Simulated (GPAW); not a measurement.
# CaSe: optical spectrum from first principles

Wanted: where CaSe starts to absorb, how strongly, and its refractive index. The cell comes from an older database entry, whose edges can differ from later determinations, mostly by under a per cent.

Program: GPAW 26.7.0. Level of theory: DFT, PBE, plane-wave PAW (GPAW data sets), scalar-relativistic, RPA, optical limit. Results are calculated unless marked as measured.

The database entry behind the starting cell differs from later determinations by our own check (0.1 to 0.3 % short, probably kX units), so it need not match the best structure at ambient conditions.

**1. The starting structure**

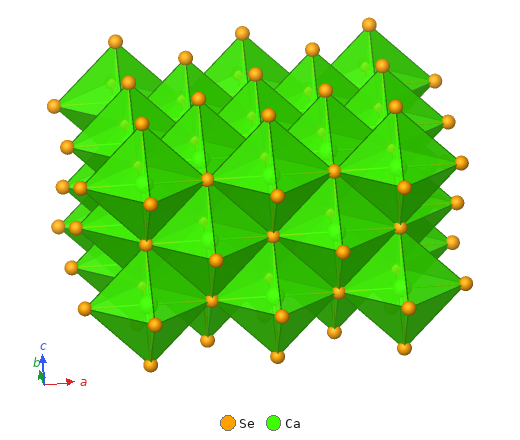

Start, viewed slightly off an axis; selenium orange, calcium green. 2×2×1 cells are drawn. This picture shows the conventional cell, with its axes. Some periodic images of atoms are drawn too.

As a file:

```xyz
2
Lattice="0.0000 2.9560 2.9560 2.9560 0.0000 2.9560 2.9560 2.9560 0.0000" Properties=species:S:1:pos:R:3 pbc="T T T"
Se    2.9560    2.9560    2.9560
Ca    0.0000    0.0000    0.0000
```

**2. Bands for the response**

At the fixed density, many empty bands are solved on the mesh of the response, since the spectrum sums over them.

This step: DFT, PBE, plane-wave PAW (GPAW data sets), scalar-relativistic, bands at fixed density (GPAW 26.7.0).

nscf.py reads:

```python
from ase.dft.bandgap import bandgap
from gpaw import GPAW, FermiDirac

calc = GPAW('gs.gpw').fixed_density(kpts={'size': (10, 10, 10), 'gamma': True}, nbands=40, convergence={'bands': 34},
                                    occupations=FermiDirac(0.001), txt='nscf.txt')
print('gap (eV)', bandgap(calc, output=None)[0])
print('direct gap (eV)', bandgap(calc, direct=True, output=None)[0])
print('top band over the Fermi level (eV)', min(calc.get_eigenvalues(kpt=k)[33] for k in range(len(calc.get_ibz_k_points()))) - calc.get_fermi_level())
calc.write('full.gpw', mode='all')
```

Started as:

```console
$ OMP_NUM_THREADS=1 python nscf.py
```

Numbers of over 12 decimals in the logs are rounded to 6 here.

Output:

```text
Diagonalizing LCAO Hamiltonian
Converting LCAO to pw mode
convergence criteria:
- Maximum integral of absolute [eigenst]ate change: 4e-08 eV^2 / valence electron
maximum number of iterations: 150

SCF iterations
|iter     |      energy | eigst |  dens |
|iter:   1||             | +3.65 |       |
|iter:   2||             | +2.07 |       |
|iter:   3||             | +0.82 |       |
|iter:   4||             | -0.25 |       |
|iter:   5||             | -1.30 |       |
|iter:   6||             | -2.22 |       |
|iter:   7||             | -3.17 |       |
|iter:   8||             | -3.96 |       |
|iter:   9||             | -4.86 |       |
|iter:  10||             | -5.62 |       |
|iter:  11||             | -6.44 |       |
|iter:  12||             | -7.14 |       |
|iter:  13||             | -7.77c|       |
SCF steps: 13
  __  _  _
 | _ |_)|_||  |
 |__||  | ||/\| - 26.7.0

Versions:
  Python: 3.12.14
  ASE:    3.29.0
  Numpy:  2.5.5
  Scipy:  1.18.1
  Libxc:  7.0.0

Input parameters:
  mode=PW(ecut=500.0),
  convergence={'bands': 34},
  gpts=array([24, 24, 24]),
  kpts=MonkhorstPack(size=(10, 10, 10), gamma=True),
  maxiter=150,
  nbands=40,
  occupations=Occupations(name='fermi-dirac', width=0.001, fixmagmom=False),
  parallel={},
  xc=XC(name='PBE')

--- standard output ---
gap (eV) 2.044872
direct gap (eV) 2.981639
top band over the Fermi level (eV) 26.332112
```

It took 65 s on 1 thread of Arm Neoverse V1, shared host; peak memory 0.19 GiB.

This step gave:

```
gap on the k-mesh      : 2.045 eV
direct gap on the mesh : 2.982 eV
```

**3. Dielectric function, RPA**

Transitions between filled and empty bands, summed over the zone, give the optical response, so mesh, band count and broadening shape it.

The induced potential is part of this response.

This step: DFT, PBE, plane-wave PAW (GPAW data sets), scalar-relativistic, RPA, optical limit (GPAW 26.7.0).

df.py reads:

```python
from gpaw.response.df import DielectricFunction

df = DielectricFunction('full.gpw', frequencies={'type': 'nonlinear', 'domega0': 0.03, 'omega2': 8},
                        ecut=50,
                        eta=0.15,
                        nbands=34,
                        txt='df.txt')
for direction in ['x', 'z']:
    df.get_dielectric_function(xc='RPA', direction=direction, filename=f'df_{direction}.csv')
```

Started as:

```console
$ OMP_NUM_THREADS=1 python df.py
```

Output:

```text
Using integrator: PointIntegrator
NonLinearFrequencyDescriptor(from 0.000 to 72.254 eV, 509 points)
Nonperiodic BCs:  [False False False]
Using integrator: PointIntegrator
NonLinearFrequencyDescriptor(from 0.000 to 72.254 eV, 509 points)
Nonperiodic BCs:  [False False False]

Calculating chi0 body with:
    Ground state adapter containing:
    Number of spins: 1
    Number of kpoints: 1000
    Number of irreducible kpoints: 47
    Number of completely occupied states: 8
    Number of partially occupied states: 8

    Linear response parametrization:
    q_c: [0.0, 0.0, 0.0]
    Number of frequency points: 509
    Planewave cutoff: 50.0
    Number of bands: 34
    Number of planewaves: 51
    Broadening (eta): 0.15

Integrating chi0 body.

Symmetries of q_c:
    Direct symmetries (Uq -> q): 48
    Indirect symmetries (TUq -> q): 0
In total 48 allowed symmetries.

47 groups of equivalent kpoints. 95.3% reduction.

Integral kind: spectral function

Calculating chi0 optical extensions with:
    Ground state adapter containing:
    Number of spins: 1
    Number of kpoints: 1000
    Number of irreducible kpoints: 47
    Number of completely occupied states: 8
    Number of partially occupied states: 8

    Linear response parametrization:
    Number of frequency points: 509
    Planewave cutoff: 50.0
    Number of bands: 34
    Number of planewaves: 51
    Broadening (eta): 0.15
Integrating chi0 head and wings.

Symmetries of q_c:
    Direct symmetries (Uq -> q): 48
    Indirect symmetries (TUq -> q): 0
In total 48 allowed symmetries.

47 groups of equivalent kpoints. 95.3% reduction.

Integral kind: spectral function wings
```

Run time: 10 s. Hardware: 1 thread; peak memory 0.26 GiB.

Read-outs, printed or worked out from the files:

| Quantity | Value |
| --- | --- |
| electronic dielectric constant ε∞, mean over x, y and z (by symmetry where fewer were run) | 5.153 |
| main peak of Im epsilon, first axis | 5.520 eV |

Some rows of df_x.csv (energy; Re and Im without local fields; Re and Im with them):

```text
0.000000, 6.058525, 0.000000, 5.153187, 0.000000
0.429336, 6.093621, 0.024891, 5.180388, 0.019284
0.878195, 6.210168, 0.054358, 5.270619, 0.042043
1.347938, 6.438399, 0.094694, 5.446895, 0.073008
1.840057, 6.844193, 0.161304, 5.758985, 0.123685
2.356191, 7.600929, 0.311659, 6.336742, 0.236687
2.898142, 9.310088, 1.207715, 7.626922, 0.900691
3.467895, 9.614599, 4.316838, 7.894154, 3.140802
4.067647, 7.250762, 6.520499, 6.316219, 5.089592
4.699832, 4.972329, 7.688628, 4.417715, 5.967678
5.367152, 4.194590, 7.835519, 3.802962, 5.938268
6.072622, 1.928666, 7.418229, 2.186273, 5.560095
6.819608, 0.138772, 6.569405, 1.131192, 5.353233
7.611886, -2.344889, 4.849221, -1.264999, 4.781317
8.453705, -1.714105, 3.054779, -1.082839, 3.247655
9.349861, -0.440344, 1.626754, -0.489015, 1.452251
10.305790, 0.078150, 1.925121, 0.073023, 1.520237
11.327680, -0.495376, 2.388575, 0.353505, 1.886526
12.422601, -0.671127, 0.972105, -0.497253, 1.218679
13.598673, -0.156773, 0.710583, -0.085020, 0.686920
```

Values under the direct gap are tails of Lorentzian lines. The Im ε, E ∥ x or z by photon energy; read off at these points:

```
photon energy (eV)  Im ε, E ∥ x or z
               0.0                 0
               1.0            0.0491
               2.0             0.148
               3.0              1.29
               4.0              5.15
               4.6              6.30
               5.0              5.65
               5.5              6.37
               6.0              5.68
               6.3              6.20
               7.0              5.79
               8.0              3.55
               9.0              2.06
              10.0              1.71
              11.0              1.63
              11.6              2.32
              12.0              1.51
              13.0             0.883
```

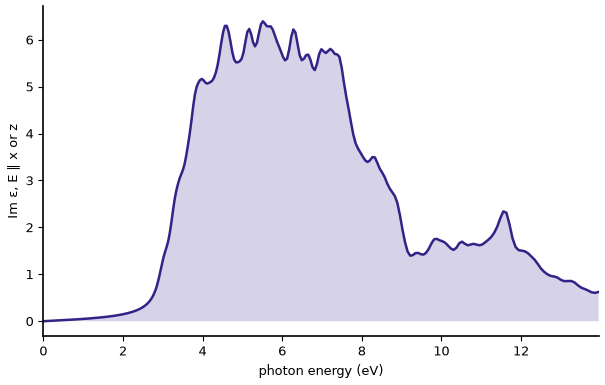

Im ε, E ∥ x or z against photon energy.

The Re ε, E ∥ x or z by photon energy:

```
photon energy (eV)  Re ε, E ∥ x or z
                 0              5.15
                 1              5.31
                 2              5.90
                 3              7.81
                 4              6.53
                 5              4.54
                 6              2.11
                 7             0.837
                 8            -0.973
                 9             -1.47
                10           -0.0610
                11             0.244
                12            -0.417
                13            -0.238
```

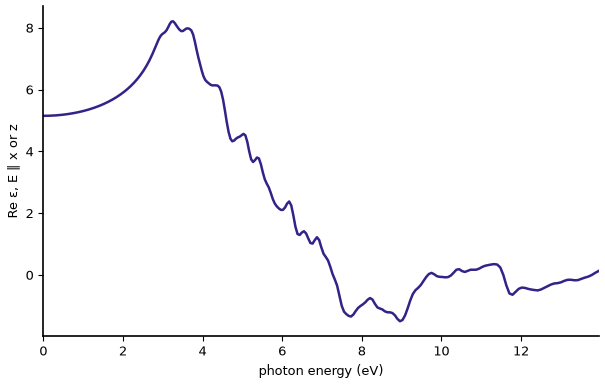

Re ε, E ∥ x or z, plotted against photon energy.

Values under the direct gap are tails of Lorentzian lines. The loss function −Im 1/ε at q → 0, E ∥ x or z by energy loss; read off at these points:

```
energy loss (eV)  loss function −Im 1/ε at q → 0, E ∥ x or z
             0.0                                           0
             1.0                                     0.00174
             2.0                                     0.00426
             3.0                                      0.0206
             4.0                                      0.0744
             5.0                                       0.108
             6.0                                       0.155
             7.0                                       0.169
             8.0                                       0.262
             9.0                                       0.321
             9.5                                       0.673
            10.0                                       0.583
            11.0                                       0.600
            12.0                                       0.617
            13.0                                        1.06
            13.9                                        1.59
```

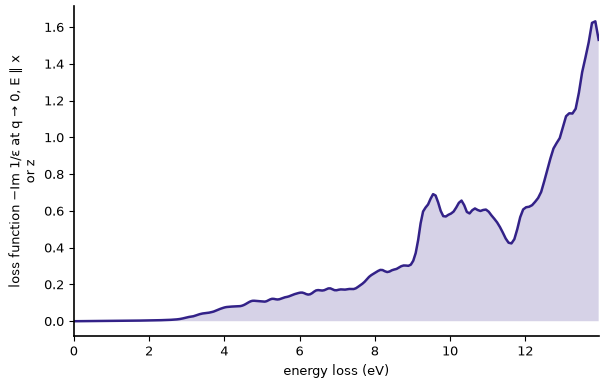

Loss function −Im 1/ε at q → 0, E ∥ x or z against energy loss.

Values under the direct gap are tails of Lorentzian lines. Table of Im ε, E ∥ x or z by photon energy; read off at these points:

```
photon energy (eV)  without local fields  with local fields
               0.0                     0                  0
               1.0                0.0636             0.0491
               2.0                 0.194              0.148
               3.0                  1.74               1.29
               4.0                  6.65               5.15
               4.6                  8.08               6.30
               5.0                  7.32               5.65
               5.5                  8.37               6.37
               6.0                  7.45               5.68
               6.2                  7.96               5.91
               7.0                  6.86               5.79
               8.0                  3.60               3.55
               9.0                  1.74               2.06
              10.0                  1.90               1.71
              11.0                  2.14               1.63
              11.4                  2.41               2.01
              12.0                  1.24               1.51
              13.0                 0.795              0.883
```

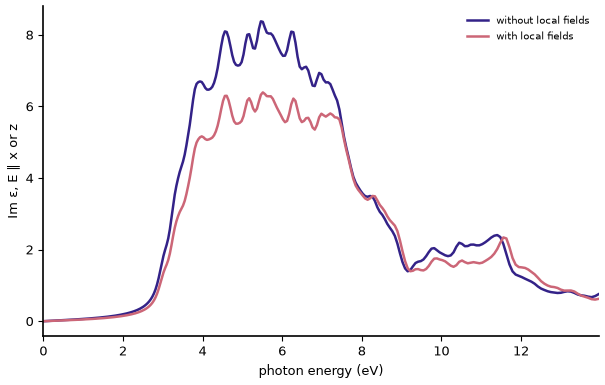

Im ε, E ∥ x or z against photon energy.

The reflectivity at normal incidence, E ∥ x or z has structure finer than the step of the table below, so its rows give means over 1 eV, whole bins alone (the curve runs from 0 to 14.0 eV). Peaks (eV: height): 7.7: 37.4, 9.0: 42.1, 11.8: 29.3.

Reflectivity at normal incidence, E ∥ x or z against photon energy; means over each step:

```
photon energy (eV)  reflectivity at normal incidence, E ∥ x or z (%)
                 1                                              15.6
                 2                                              17.5
                 3                                              22.5
                 4                                              26.2
                 5                                              26.8
                 6                                              28.1
                 7                                              30.9
                 8                                              34.6
                 9                                              35.0
                10                                              18.7
                11                                              16.1
                12                                              26.6
                13                                              24.5
```

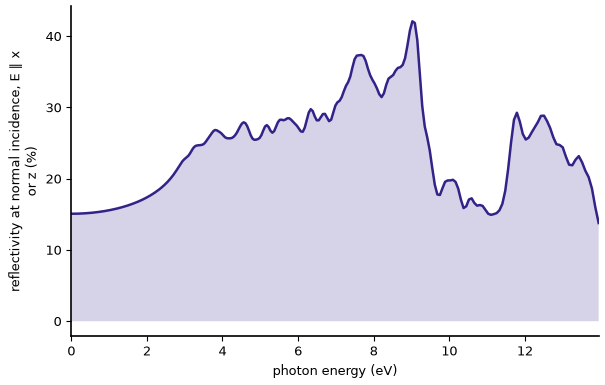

Reflectivity at normal incidence, E ∥ x or z against photon energy.

Optical constants at common wavelengths, from n + ik = √ε:

```
wavelength (nm)     n      k  R (%)     1/α
           1550  2.29  0.008   15.4   15 µm
           1064  2.32  0.013   15.8  6.6 µm
            800  2.36  0.019   16.3  3.3 µm
            633  2.42  0.029   17.3  1.7 µm
            405  2.82  0.264   23.0  122 nm
            308  2.71  0.949   26.0   26 nm
            248  2.43  1.162   25.9   17 nm
```

Below the direct gap, k and the depth come from the tails of the Lorentzian lines, not from transitions.

Rows near the edge hang on the gap, which this functional as a rule makes too small, and phonon-assisted absorption is left out.

**4. Summary of results**

```yaml
electronic_dielectric_constant_eps_infinity_mean_over_x_y_and_z_by_symmetry_where_fewer_were_run_rpa: 5.15
main_peak_of_im_epsilon_first_axis: 5.52 eV
```

**Reading.** At this level (PBE, RPA) CaSe has ε∞ = 5.15 and n = 2.29 at 1550 nm, and Im ε peaks at 5.5 eV. On the mesh the gap is 2.04 eV and the least direct gap 2.98 eV, so on this mesh the band edges lie at different points. Local fields change the static value along x from 6.06 to 5.15 (-15 %). Distinct maxima of Im ε, read by a parabola through the highest points, lie at 4.59 eV (6.3), 5.17 eV (6.2), 5.52 eV (6.4) and 6.29 eV (6.2). Excitons and phonon-assisted transitions are missing; PBE gaps are as a rule too small, which pulls the onset down and ε∞ up. The sum runs over mesh points, so small or evenly spaced maxima can still be ripples of the mesh.

[Machine, clock and banner lines and Python warnings are left out of the logs.]

[Logs are printed without paths, hosts, clocks, repeated set-up lines and the standing remarks that a program may print on its own settings, such as how far it seeks lower states.]

[Hosts, paths, dates, database ids (printed as entryN), source tags and the programs' standing remarks are cut or masked in the printed files.]
